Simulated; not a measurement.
**GaN (F-43m): C_N, q = 0**

One charge state (0) of a substitutional impurity in GaN (F-43m), run in a cell of 54 host atoms with 1 N taken out and 1 C put in.

Method: plane-wave PAW DFT, r2SCAN; relaxation and single points of a defect supercell.

### 1. Starting point

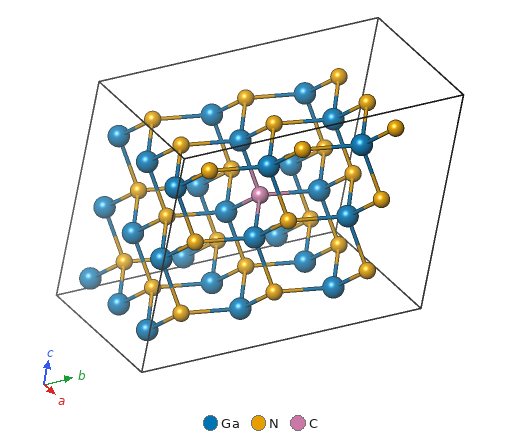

Start, viewed slightly off an axis; gallium blue, nitrogen orange, carbon pink.

The cell holds 54 atoms: 27 Ga, 26 N and 1 C. Cell: a = 9.542 Å, b = 9.542 Å, c = 9.542 Å, α = 60.0°, β = 60.0°, γ = 60.0°. It derives from GaN (space group F-43m). Nearest the centre at fractional (0.417, 0.417, 0.417): C28 at 0.00 Å, Ga29 at 1.95 Å, Ga45 at 1.95 Å, Ga33 at 1.95 Å, Ga27 at 1.95 Å, N46 at 3.18 Å, N34 at 3.18 Å, N16 at 3.18 Å.

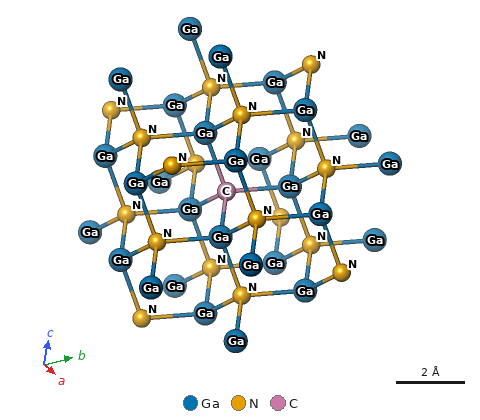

The atoms within 5 Å of the centre.

Coordinates:

```xyz
54
Lattice="0.0000 6.7473 6.7473 6.7473 0.0000 6.7473 6.7473 6.7473 0.0000" Properties=species:S:1:pos:R:3 pbc="T T T"
Ga    0.0000    0.0000    0.0000
N     1.1245    1.1245    1.1245
Ga    2.2491    2.2491    0.0000
N     3.3736    3.3736    1.1245
Ga    4.4982    4.4982    0.0000
N     5.6227    5.6227    1.1245
Ga    2.2491    0.0000    2.2491
N     3.3736    1.1245    3.3736
Ga    4.4982    2.2491    2.2491
N     5.6227    3.3736    3.3736
Ga    6.7473    4.4982    2.2491
N     7.8718    5.6227    3.3736
Ga    4.4982    0.0000    4.4982
N     5.6227    1.1245    5.6227
Ga    6.7473    2.2491    4.4982
N     7.8718    3.3736    5.6227
Ga    8.9964    4.4982    4.4982
N    10.1209    5.6227    5.6227
Ga    0.0000    2.2491    2.2491
N     1.1245    3.3736    3.3736
Ga    2.2491    4.4982    2.2491
N     3.3736    5.6227    3.3736
Ga    4.4982    6.7473    2.2491
N     5.6227    7.8718    3.3736
Ga    2.2491    2.2491    4.4982
N     3.3736    3.3736    5.6227
Ga    4.4982    4.4982    4.4982
C     5.6227    5.6227    5.6227
Ga    6.7473    6.7473    4.4982
N     7.8718    7.8718    5.6227
Ga    4.4982    2.2491    6.7473
N     5.6227    3.3736    7.8718
Ga    6.7473    4.4982    6.7473
N     7.8718    5.6227    7.8718
Ga    8.9964    6.7473    6.7473
N    10.1209    7.8718    7.8718
Ga    0.0000    4.4982    4.4982
N     1.1245    5.6227    5.6227
Ga    2.2491    6.7473    4.4982
N     3.3736    7.8718    5.6227
Ga    4.4982    8.9964    4.4982
N     5.6227   10.1209    5.6227
Ga    2.2491    4.4982    6.7473
N     3.3736    5.6227    7.8718
Ga    4.4982    6.7473    6.7473
N     5.6227    7.8718    7.8718
Ga    6.7473    8.9964    6.7473
N     7.8718   10.1209    7.8718
Ga    4.4982    4.4982    8.9964
N     5.6227    5.6227   10.1209
Ga    6.7473    6.7473    8.9964
N     7.8718    7.8718   10.1209
Ga    8.9964    8.9964    8.9964
N    10.1209   10.1209   10.1209
```

The host's dielectric constants go in as inputs: 6.00 for the electrons alone, 10.56 with the ions, computed on the host (DFPT, PBEsol, on the r2SCAN cell), and a cell off the functional's own equilibrium shifts the ionic part.

The cell's shortest repeat is 9.5 Å.

The total moment is held at 1 μB.

### 2. Relaxation, r2SCAN

Each atom starts 0.05 Å or so off its site in a random direction: a symmetric start keeps its symmetry, and would miss off-centre moves and Jahn–Teller distortions. Forces are taken on a 2×2×2 shifted mesh. The electron count is odd, so at least one spin is unpaired; this run locks the moment at 1 μB.

Input file q0_M1.relax/input.yaml:

```yaml
crystal:
  lattice:
    - [0.0, 6.74729083, 6.74729083]
    - [6.74729083, 0.0, 6.74729083]
    - [6.74729083, 6.74729083, 0.0]
  atoms:
    - { symbol: Ga, position: [0.0, 0.0, 0.0] }
    - { symbol: "N", position: [0.08333333, 0.08333333, 0.08333333] }
    - { symbol: Ga, position: [0.0, 0.0, 0.33333333] }
    - { symbol: "N", position: [0.08333333, 0.08333333, 0.41666667] }
    - { symbol: Ga, position: [0.0, 0.0, 0.66666667] }
    - { symbol: "N", position: [0.08333333, 0.08333333, 0.75] }
    - { symbol: Ga, position: [0.0, 0.33333333, 0.0] }
    - { symbol: "N", position: [0.08333333, 0.41666667, 0.08333333] }
    - { symbol: Ga, position: [0.0, 0.33333333, 0.33333333] }
    - { symbol: "N", position: [0.08333333, 0.41666667, 0.41666667] }
    - { symbol: Ga, position: [0.0, 0.33333333, 0.66666667] }
    - { symbol: "N", position: [0.08333333, 0.41666667, 0.75] }
    - { symbol: Ga, position: [0.0, 0.66666667, 0.0] }
    - { symbol: "N", position: [0.08333333, 0.75, 0.08333333] }
    - { symbol: Ga, position: [0.0, 0.66666667, 0.33333333] }
    - { symbol: "N", position: [0.08333333, 0.75, 0.41666667] }
    - { symbol: Ga, position: [0.0, 0.66666667, 0.66666667] }
    - { symbol: "N", position: [0.08333333, 0.75, 0.75] }
    - { symbol: Ga, position: [0.33333333, 0.0, 0.0] }
    - { symbol: "N", position: [0.41666667, 0.08333333, 0.08333333] }
    - { symbol: Ga, position: [0.33333333, 0.0, 0.33333333] }
    - { symbol: "N", position: [0.41666667, 0.08333333, 0.41666667] }
    - { symbol: Ga, position: [0.33333333, 0.0, 0.66666667] }
    - { symbol: "N", position: [0.41666667, 0.08333333, 0.75] }
    - { symbol: Ga, position: [0.33333333, 0.33333333, 0.0] }
    - { symbol: "N", position: [0.41666667, 0.41666667, 0.08333333] }
    - { symbol: Ga, position: [0.33333333, 0.33333333, 0.33333333] }
    - { symbol: C, position: [0.41666667, 0.41666667, 0.41666667] }
    - { symbol: Ga, position: [0.33333333, 0.33333333, 0.66666667] }
    - { symbol: "N", position: [0.41666667, 0.41666667, 0.75] }
    - { symbol: Ga, position: [0.33333333, 0.66666667, 0.0] }
    - { symbol: "N", position: [0.41666667, 0.75, 0.08333333] }
    - { symbol: Ga, position: [0.33333333, 0.66666667, 0.33333333] }
    - { symbol: "N", position: [0.41666667, 0.75, 0.41666667] }
    - { symbol: Ga, position: [0.33333333, 0.66666667, 0.66666667] }
    - { symbol: "N", position: [0.41666667, 0.75, 0.75] }
    - { symbol: Ga, position: [0.66666667, 0.0, 0.0] }
    - { symbol: "N", position: [0.75, 0.08333333, 0.08333333] }
    - { symbol: Ga, position: [0.66666667, 0.0, 0.33333333] }
    - { symbol: "N", position: [0.75, 0.08333333, 0.41666667] }
    - { symbol: Ga, position: [0.66666667, 0.0, 0.66666667] }
    - { symbol: "N", position: [0.75, 0.08333333, 0.75] }
    - { symbol: Ga, position: [0.66666667, 0.33333333, 0.0] }
    - { symbol: "N", position: [0.75, 0.41666667, 0.08333333] }
    - { symbol: Ga, position: [0.66666667, 0.33333333, 0.33333333] }
    - { symbol: "N", position: [0.75, 0.41666667, 0.41666667] }
    - { symbol: Ga, position: [0.66666667, 0.33333333, 0.66666667] }
    - { symbol: "N", position: [0.75, 0.41666667, 0.75] }
    - { symbol: Ga, position: [0.66666667, 0.66666667, 0.0] }
    - { symbol: "N", position: [0.75, 0.75, 0.08333333] }
    - { symbol: Ga, position: [0.66666667, 0.66666667, 0.33333333] }
    - { symbol: "N", position: [0.75, 0.75, 0.41666667] }
    - { symbol: Ga, position: [0.66666667, 0.66666667, 0.66666667] }
    - { symbol: "N", position: [0.75, 0.75, 0.75] }
  host:
    repeats: [3, 3, 3]
    atoms:
      - { symbol: Ga, position: [0.0, 0.0, 0.0] }
      - { symbol: "N", position: [0.25, 0.25, 0.25] }
basis:
  ecutwfc: 500
  xc_grid: 2
hamiltonian:
  xc: r2scan
  pseudopotentials: { kind: paw, paw: { folder: soft_1 } }
kpoints:
  mp_grid: { grid: [2, 2, 2], shift: [0.5, 0.5, 0.5] }
magnetization:
  spin_polarized: true
  initial_magnetization: 1
  spin_locking: { lock_magnetization: hard }
scf:
  occupations: { method: fixed }
  max_iter: 60
output:
  forces: true
  charged_corrections:
    epsilon: 6.0
    static_epsilon: 10.56
    defect_position: [0.416667, 0.416667, 0.416667]
relax:
  f_tol: 0.02
  max_steps: 80
  random_displacement: { amplitude: 0.05, seed: 6412 }
checkpoint:
  write: "../q0_M1.relax.run"
  compress: false
  write_wavefunctions: true
  write_every: 100000
```

On the command line:

```
$ dft run input.yaml --threads 4 --pin off --max-ram 15073MiB --backend cpu --events-out ev --progress --plain --runs-dir out
```

Numbers of over 12 decimals in the logs are rounded to 6 here.

The program printed:

```text
[... repeated set-up lines and file paths are left out, and long positions are rounded to six places ...]
Warning: This run holds its total moment fixed (magnetization.spin_locking.lock_magnetization: hard) and mixes its density by anderson or broyden (scf.mixing.algorithm, typed or taken by auto). [...]
Engine: dft, aarch64-unknown-linux-gnu
Pseudopotentials: kind: paw
Pseudopotential: Ga, paw, valence charge 13, recommended cutoff 500 eV (meta_gga), soft_1/Ga.paw
Pseudopotential: N, paw, valence charge 5, recommended cutoff 500 eV (meta_gga), soft_1/N.paw
Pseudopotential: C, paw, valence charge 4, recommended cutoff 500 eV (meta_gga), soft_1/C.paw
Functional definition: r2SCAN
  parameter k0 = 0.174
  parameter k1 = 0.065
  parameter a1 = 4.9479
  exchange = r2scan_x(k0 = k0, k1 = k1, a1 = a1)
  correlation = r2scan_c
Crystal: 54 atoms, lattice volume = 614.353 Å³
Basis set: ecut = 500 eV, 15593 PW (Γ), exchange–correlation on 144×144×144 points (8 copies of the dense FFT grid, shifted against one another)
Bands: 297, of which v1, the nominal top of the filled ones, is band 243 counted from 1 (242 counted from 0)
Symmetry: 1 space group operations
k-points: 4 of 8 (time reversal used)
Non-local potential: Ga, projectors of the file, l = 0: 2, l = 1: 2, l = 2: 3, l = 3: 1
Non-local potential: N, projectors of the file, l = 0: 2, l = 1: 2, l = 2: 1
Non-local potential: C, projectors of the file, l = 0: 2, l = 1: 2, l = 2: 1
PAW form: soft (Blöchl's): semilocal exchange-correlation on the pseudo side does not see the compensation charge
PAW frozen core: Ga, regenerated for the run's functional (the file was generated under x = pbe(κ = 0.804, μ = 0.219515), c = pbe(β = 0.066725))
PAW frozen core: N, regenerated for the run's functional (the file was generated under x = pbe(κ = 0.804, μ = 0.219515), c = pbe(β = 0.066725))
PAW frozen core: C, regenerated for the run's functional (the file was generated under x = pbe(κ = 0.804, μ = 0.219515), c = pbe(β = 0.066725))
PAW one-centre angular grid: Ga, 590 points (default); XC on 160 Gauss nodes
PAW one-centre angular grid: N, 302 points (default); XC on 160 Gauss nodes
PAW one-centre angular grid: C, 302 points (default); XC on 219 of its mesh's 2255 points in the sphere
Initial density: superposition of atomic densities (chi_scale 0.1, normalization cell, long waves kept (reshape's long-wave potential 0.21 eV rms))
Starting moments: Σ|m| = 1 μB on 54 of 54 sites
Initial wavefunctions: pseudopotential atomic-orbital guess
Functional: x = r2scan, c = r2scan; τ floored in thin density (d = 2e-4 eV/Å³)
SCF iter   1: F=—  HF=-112638.390168 eV  |F-HF|=—  |Δ(HF+E_count)|=         —  Δρ=5.79e-2 (↑5.75e-2 ↓5.79e-2)  dr2=7.39e1  dr2_τ=1.93e0  dr2_m=2.74e-2  M=1.000 μB ∫|m|=1.030 μB  β_m=1.20  ethr=3.10e-3  ⟨swp⟩=4.0  Hψ=6260  notcnv=0  defer=393
preconditioner: auto → Resta (q_TF=auto, 2.623 Å⁻¹)  ε∞=4.4  [insulator: Δε(μ)=0.010 eV  Ē_g=17.794 eV  n_scr=168 (ndim 8)  ℏωp=33.0 eV  f_vac=0.000  ε∞_Penn≈4.4]
spin=Collinear: Resta preconditioning applied to the charge; magnetization (m = ρ↑ − ρ↓) channel mixes plain (no charge-response kernel on spin).
SCF iter   2: F=—  HF=-112626.291228 eV  |F-HF|=—  |Δ(HF+E_count)|=    1.21e1  Δρ=3.71e-2 (↑3.71e-2 ↓3.64e-2)  dr2=2.65e1  dr2_τ=1.00e-1  dr2_m=1.28e-2  M=1.000 μB ∫|m|=1.222 μB  β_m=1.20  ethr=3.10e-3  ⟨swp⟩=2.0  Hψ=3715  notcnv=0  defer=406  κ⁻¹=1.0e0(r=1)
SCF iter   3: F=—  HF=-112623.962831 eV  |F-HF|=—  |Δ(HF+E_count)|=    2.33e0  Δρ=1.70e-2 (↑1.62e-2 ↓1.70e-2)  dr2=3.84e0  dr2_τ=2.30e-2  dr2_m=1.45e-2  M=1.000 μB ∫|m|=1.265 μB  β_m=1.20  ethr=3.10e-3  ⟨swp⟩=2.6  Hψ=3934  notcnv=0  defer=408  κ⁻¹=7.7e-2(r=2)
SCF iter   4: F=—  HF=-112623.984524 eV  |F-HF|=—  |Δ(HF+E_count)|=   2.17e-2  Δρ=1.02e-2 (↑1.02e-2 ↓9.94e-3)  dr2=1.46e0  dr2_τ=1.18e-2  dr2_m=1.14e-3  M=1.000 μB ∫|m|=1.184 μB  β_m=1.20  ethr=7.91e-4  ⟨swp⟩=2.0  Hψ=2619  notcnv=0  defer=415  κ⁻¹=1.1e-2(r=3)
SCF iter   5: F=—  HF=-112623.943214 eV  |F-HF|=—  |Δ(HF+E_count)|=   4.13e-2  Δρ=2.43e-3 (↑2.35e-3 ↓2.43e-3)  dr2=1.19e-1  dr2_τ=1.18e-3  dr2_m=1.48e-3  M=1.000 μB ∫|m|=1.156 μB  β_m=1.20  ethr=3.01e-4  ⟨swp⟩=2.0  Hψ=3190  notcnv=0  defer=418  κ⁻¹=1.2e-3(r=4)
SCF iter   6: F=—  HF=-112623.961640 eV  |F-HF|=—  |Δ(HF+E_count)|=   1.84e-2  Δρ=1.90e-3 (↑1.74e-3 ↓1.90e-3)  dr2=4.52e-2  dr2_τ=3.49e-4  dr2_m=1.57e-4  M=1.000 μB ∫|m|=1.161 μB  β_m=1.20  ethr=2.45e-5  ⟨swp⟩=2.0  Hψ=3420  notcnv=0  defer=420  κ⁻¹=6.8e-4(r=5)
SCF iter   7: F=—  HF=-112623.984312 eV  |F-HF|=—  |Δ(HF+E_count)|=   2.27e-2  Δρ=1.13e-3 (↑1.13e-3 ↓1.05e-3)  dr2=1.29e-2  dr2_τ=7.22e-5  dr2_m=9.79e-5  M=1.000 μB ∫|m|=1.171 μB  β_m=1.20  ethr=9.32e-6  ⟨swp⟩=2.5  Hψ=3826  notcnv=0  defer=420  κ⁻¹=7.7e-5(r=6)
SCF iter   8: F=—  HF=-112623.990572 eV  |F-HF|=—  |Δ(HF+E_count)|=   6.26e-3  Δρ=5.95e-4 (↑5.09e-4 ↓5.95e-4)  dr2=3.42e-3  dr2_τ=1.82e-5  dr2_m=4.38e-5  M=1.000 μB ∫|m|=1.167 μB  β_m=1.20  ethr=2.66e-6  ⟨swp⟩=2.0  Hψ=2726  notcnv=0  defer=420  κ⁻¹=5.0e-5(r=7)
[...]
relax step  15: F+E_penalty+E_count = -112625.18142179 eV  Δ(F+E_penalty+E_count) = +7.338e-3 eV  max|allowed force component| = 1.368e-1 eV/Å  Δτ_max = 0.0331 Å  (10 SCF iters, dr2 threshold 5.14e-7 eV, rejected (line search))
relax step  16: F+E_penalty+E_count = -112625.18897357 eV  Δ(F+E_penalty+E_count) = -2.143e-4 eV  max|allowed force component| = 2.345e-2 eV/Å  Δτ_max = 0.0031 Å  (12 SCF iters, accepted)
relax step  17: F+E_penalty+E_count = -112625.18785727 eV  Δ(F+E_penalty+E_count) = +1.116e-3 eV  max|allowed force component| = 6.055e-2 eV/Å  Δτ_max = 0.0167 Å  (10 SCF iters, dr2 threshold 5.50e-7 eV, rejected (line search))
relax step  18: F+E_penalty+E_count = -112625.18915919 eV  Δ(F+E_penalty+E_count) = -1.856e-4 eV  max|allowed force component| = 1.413e-2 eV/Å  Δτ_max = 0.0032 Å  (10 SCF iters, accepted)
[...]
relax step  19: F+E_penalty+E_count = -112625.18918026 eV  Δ(F+E_penalty+E_count) = -2.107e-5 eV  max|allowed force component| = 1.096e-2 eV/Å  Δτ_max = 0.0048 Å  (9 SCF iters, accepted)
NSCF: frozen V_eff on 4 k-points
the band table was solved once a step of the walk had ended and its energy, with any forces and stress, was formed, with the checks that follow a solve (9211 applications of the Hamiltonian). They found nothing against the state; [...]
iter 1 solved again at ethr=5.48e-12 eV; its pass at ethr=3.10e-3 eV (dr2=2.66e-8 eV) is discarded
SCF iter   1: F=—  HF=-112625.189180 eV  |F-HF|=—  |Δ(HF+E_count)|=         —  Δρ=1.27e-6 (↑1.27e-6 ↓1.17e-6)  dr2=2.67e-8  dr2_τ=1.53e-10  dr2_m=3.06e-10  M=1.000 μB ∫|m|=1.179 μB  β_m=1.20  ethr=5.48e-12  ⟨swp⟩=1.0  Hψ=6608  notcnv=0
SCF iter   2: F=-112625.189180 eV  HF=-112625.189180 eV  |F-HF|=5.89e-9  |Δ(HF+E_count)|=   4.82e-9  Δρ=8.86e-7 (↑8.86e-7 ↓8.45e-7)  dr2=1.36e-8  dr2_τ=7.37e-11  dr2_m=5.14e-11  M=1.000 μB ∫|m|=1.179 μB  ethr=5.48e-12  ⟨swp⟩=2.9  Hψ=4514  notcnv=0
SCF 20 converged in 2 iterations: F = -112625.189180 eV  dr2 = 1.36e-8
NSCF: frozen V_eff on 4 k-points
the band table was solved once a step of the walk had ended and its energy, with any forces and stress, was formed, with the checks that follow a solve (7170 applications of the Hamiltonian). They found nothing against the state; [...]
SCF converged after 2 iterations
Stability not checked: this state was not tested for a lower state beside it, because the mixer in use, unlike msr1, does not test its closes by its own steps (another_mixer; see scf.mixing.algorithm and scf.lower_state_search)
Magnetization: 1.0000 μB (243.0000 up, 242.0000 down)
Absolute magnetization: 1.1790 μB (∫|ρ↑−ρ↓|, with the PAW one-centre terms)
Spin contamination: 0.0042 ħ² per cell (⟨S²⟩ above its minimum at these occupations)
Per-site moments (μB) at R_I (Å): [(-1.5632484132523717e-6, 0.803234), (0.00754902, 0.801260), (0.00193385, 0.799239), [... 51 left out ...]
Free energy (F): -112625.189180 eV
Harris-Foulkes:  -112625.189180 eV  (|F-HF|=5.89e-9)
Internal energy: -112625.189180 eV  (E = F + TS)
E sigma→0 (E₀):  -112625.189180 eV
Fermi energy:    9.742148 (↑ 9.521716, ↓ 9.742148) eV
--- Per-component energies (eV) ---
  E_band       = -407.530087
  E_kinetic    = 6451.954007
  E_local      = -38078.811423  (includes V_loc(G=0)·N_el)
  E_nonlocal   = -1446.239641
  E_hartree    = 24203.247844
  E_xc         = -3116.943372
  E_vxc        = -3763.023413  (∫ρ·V_xc dr)
  E_paw        = -57783.671503  (= ΣΔE_a)
  E_vpaw       = -12182.859024  (= ΣTr[D̂ρ^β])
  E_aug_tail   = 0.000465  (compensation charges beyond the density's cutoff)
  E_vtau       = 204.952866  (kinetic-family band-sum trace: ∫τ·v_τ [+ j·A + Jᵃ·Aᵃ] dr)
  E_ewald      = -42836.299335
  E_core_change = -18.426223  (= ΣΔE_core)
  E_smearing   = -0.000000  (= −TS)
  E_closure    = 0.000000  (closes the sum)
  Σ components = -112625.189180   (vs F -112625.189180, Δ=0.00e0)
--- Forces (eV/Å), atoms counted from 1 ---
  atom   1  Ga     0.00006495    -0.00046721     0.00078025
  atom   2  N      0.00301115    -0.00281306     0.00028190
  [... 9 atoms left out ...]
  atom  12  N     -0.00407804    -0.00175260     0.00294930
  [... 3 atoms left out ...]
  atom  16  N      0.00166560    -0.00053815    -0.00103852
  [... 10 atoms left out ...]
  atom  27  Ga     0.00119306     0.00291719     0.00044277
  atom  28  C      0.00916700    -0.00911102    -0.00365657
  atom  29  Ga    -0.01094919     0.00823073     0.00062180
  atom  30  N      0.00002966     0.00052323     0.00014146
  [... 2 atoms left out ...]
  atom  33  Ga    -0.00834566     0.00064287    -0.00122899
  atom  34  N      0.00128992     0.00059629     0.00080886
  [... 10 atoms left out ...]
  atom  45  Ga     0.00059046     0.00987442    -0.00189326
  atom  46  N      0.00035462    -0.00209702    -0.00271386
  [... 8 atoms left out ...]
  max |Σ_I F_I| component: 2.82e-3 eV/Å
--- Band table (eV; the first three rows and the last of 8) ---
  k-point 0 ↑: bands = ["-7.2721", "-6.8046", "-6.6190", "-6.6163", [... 289 left out ...] "18.7372", "18.9463", "19.0989", "20.1385"]
  k-point 1 ↑: bands = ["-7.0908", "-6.9264", "-6.7827", "-6.6928", [... 289 left out ...] "18.5450", "18.5665", "19.1542", "19.2880"]
  [... further k-points left out ...]
--- Relaxed structure (19 steps of the walk, 17 accepted, 0 SCFs on fresh bases) ---
  F+E_penalty+E_count = -112625.18918026 eV   max|allowed force component| = 1.096e-2 eV/Å
  atoms:
    - { symbol: Ga, position: [0.000130, 0.000259, -0.000645] }
    - { symbol: N, position: [0.083828, 0.083451, 0.082584] }
    [... 9 atoms left out ...]
    - { symbol: N, position: [0.081677, 0.417723, 0.750668] }
    [... 3 atoms left out ...]
    - { symbol: N, position: [0.081879, 0.751431, 0.416785] }
    [... 10 atoms left out ...]
    - { symbol: Ga, position: [0.333561, 0.333239, 0.332376] }
    - { symbol: C, position: [0.417719, 0.415141, 0.414428] }
    - { symbol: Ga, position: [0.332132, 0.336363, 0.667770] }
    - { symbol: N, position: [0.416842, 0.417625, 0.751057] }
    [... 2 atoms left out ...]
    - { symbol: Ga, position: [0.332392, 0.668757, 0.335291] }
    - { symbol: N, position: [0.416928, 0.751941, 0.416721] }
    [... 10 atoms left out ...]
    - { symbol: Ga, position: [0.668127, 0.333978, 0.332654] }
    - { symbol: N, position: [0.752243, 0.416937, 0.415946] }
    [... 8 atoms left out ...]
```

Wall time 44 min (4 threads of Arm Neoverse V1, shared host); peak memory 6.1 GiB; 2.8 h of CPU time.

Step by step:

```
step  energy less that of the first step (eV)  largest force component (eV/Å)
   1                                   0.0000                          1.6260
   2                                  -0.8860                          0.8403
   3                                  -1.1649                          0.8628
   4                                  -1.1808                          0.3518
   5                                  -1.1851                          0.4177
   6                                  -1.1936                          0.1649
   7                                  -1.1967                          0.0152
   8                                  -1.1967                          0.0152
   9                                  -1.1967                          0.0110
  10                                  -1.1967                          0.0050
  11                                  -1.1967                          0.0078
  12                                  -1.1968                          0.0108
  13                                  -1.1969                          0.0157
  14                                  -1.1971                          0.0227
  15                                  -1.1897                          0.1368
  16                                  -1.1973                          0.0234
  17                                  -1.1962                          0.0605
  18                                  -1.1975                          0.0141
  19                                  -1.1975                          0.0110
```

Relaxation steps 15, 17 were tried and not accepted.

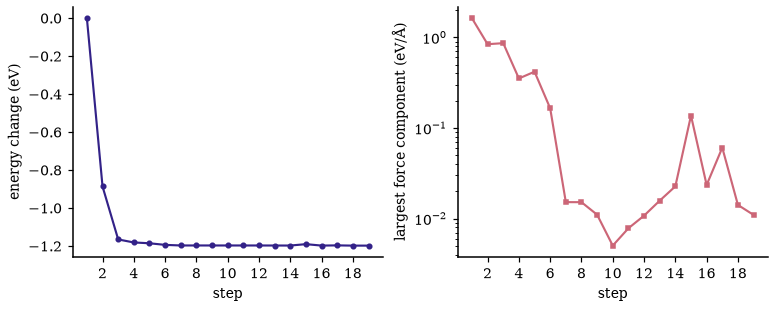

Energy and largest force along the relaxation.

The atoms that moved most (Å, from the sites as typed, ahead of the random displacement, the mean shift of all atoms taken out):

```
atom      dx      dy      dz  length
Ga29   0.027   0.001   0.008   0.029
Ga33   0.027   0.009   0.003   0.028
 C28  -0.026  -0.006  -0.008   0.028
 N22  -0.018  -0.002  -0.016   0.024
 N26  -0.018  -0.015  -0.003   0.023
 N10  -0.006  -0.015  -0.015   0.022
 N44  -0.014   0.000   0.011   0.018
 N46  -0.003   0.012   0.012   0.018
```

The largest force component ends at 0.0110 eV/Å, within the tolerance of 0.02 eV/Å. The energy fell by 1.20 eV, counted from the randomly displaced start.

Neighbours of C28 at the end:

```
atom  distance (Å)
Ga27         1.933
Ga45         1.951
Ga29         1.974
Ga33         1.977
 N24         3.180
 N22         3.181
 N26         3.181
 N32         3.182
 N40         3.183
 N44         3.186
 N10         3.192
 N16         3.207
 N12         3.208
 N46         3.208
 N30         3.220
 N34         3.221
```

(Part 1 of 2 ends here.)

[Logs are printed without paths, hosts, clocks, repeated set-up lines and the standing remarks that a program may print on its own settings, such as how far it seeks lower states.]

[Hosts, paths, dates, database ids (printed as entryN), source tags and the programs' standing remarks are cut or masked in the printed files.]

[A defect's name tells the site on which it was built; relaxed atoms can leave that site.]

[For some hosts the program warned that the k-mesh of the response run may be too coarse for force constants and the static dielectric constant; such warnings are not shown here.]
